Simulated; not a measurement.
# Sb2Au (Fm-3m): vibrational entropy S against temperature, fitted and tested on a withheld row

System: Sb2Au (Fm-3m), 2 Sb and 1 Au in the cell. Cell as run: a = 4.790, b = 4.790, c = 4.790 Å, angles 60.0, 60.0, 60.0°, 3 atoms. From the study “Sb2Au (Fm-3m): phonons and vibrational spectra”.

Method: DFT PBEsol, scalar-relativistic, plane waves, PAW; PAW set soft_1. Settings shared by all rows: cutoff 420 eV, 12×12×12 k-mesh, 4×4×4 q-mesh, Methfessel-Paxton occupations, smearing width 0.2 eV, PAW set soft 1. The program's warnings: eigensolver not converged. The phonon runs are without spin polarisation, although the cell has an odd electron count. Spin-orbit coupling is left out, which can matter for the heavy elements here. A phonon run warned that its eigensolver left some bands unconverged in a pass. These are harmonic frequencies at zero temperature: anharmonic shifts, linewidths and thermal expansion are left out.

Harmonic thermodynamic functions per atom, from the density of states. Interpolated from a 4×4×4 q mesh.

Computed values, one withheld:

| temperature (K) | vibrational entropy S (J/mol-atom/K) |
| --- | --- |
| 0 | 0.00 |
| 50 | 12.48 |
| 100 | 26.15 |
| 200 | 42.36 |
| 300 | 52.27 |
| 400 | ? |
| 500 | 64.90 |
| 600 | 69.43 |
| 700 | 73.26 |
| 800 | 76.59 |
| 900 | 79.52 |
| 1000 | 82.14 |

Choose a law, fit it, and give the withheld vibrational entropy S (temperature = 400 K).

**Law.** At high temperature the harmonic entropy is S = 3R [ln(T/θ₀) + 1] + b/T², with kθ₀ the geometric mean of ħω, so S − 3R ln T is a straight line in 1/T² (3R = 24.943 J/(mol K), T in K). Only rows from 300 K up are used. In symbols, S − 3R ln T = c0 + c1 (10⁴/T²), with vibrational entropy S in J/mol-atom/K.

**Fit.** Least squares on 7 rows: the means are 0.0338953 for 10⁴/T² and -90.1225 for S − 3R ln T; the sums about the means are Sxx = 0.00758787 and Sxy = 0.0118647. So c1 = Sxy/Sxx = 1.5636 and c0 = -90.1225 − c1 × 0.0338953 = -90.1755.

| temperature (K) | 10⁴/T² | S − 3R ln T | computed | fit | computed − fit |
| --- | --- | --- | --- | --- | --- |
| 300 | 0.11111 | -90.0017 | 52.27 | 52.270 | 0.000 |
| 500 | 0.04 | -90.1135 | 64.90 | 64.900 | 0.000 |
| 600 | 0.027778 | -90.1312 | 69.43 | 69.429 | 0.001 |
| 700 | 0.020408 | -90.1462 | 73.26 | 73.263 | -0.003 |
| 800 | 0.015625 | -90.1469 | 76.59 | 76.586 | 0.004 |
| 900 | 0.012346 | -90.1549 | 79.52 | 79.519 | 0.001 |
| 1000 | 0.01 | -90.1629 | 82.14 | 82.143 | -0.003 |

The intercept is 3R (1 − ln θ₀), so θ₀ = exp(1 − c0/3R) = 101 K, or 70.2 cm⁻¹.

**Prediction.** At temperature = 400 K, 10⁴/T² = 0.0625, the fit gives S − 3R ln T = -90.0778, so the law predicts 59.370 J/mol-atom/K. The computed value is 59.37 J/mol-atom/K, within one unit of its last digit of the prediction. The row lies between fitted rows, so this is an interpolation.

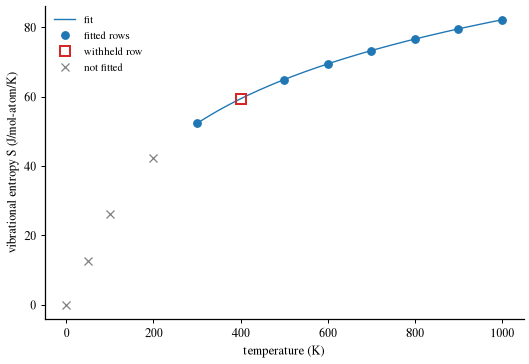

The rows, the fitted law and the withheld row.

Run time: 25 min on 4 threads of Arm Neoverse V2, shared host (DFPT phonons, PBEsol, Sb2Au, 3 atoms, k-mesh 12×12×12, cutoff 420 eV, q-mesh 4×4×4).

[Hosts, paths, dates, database ids (printed as entryN), source tags and the programs' standing remarks are cut or masked in the printed files.]
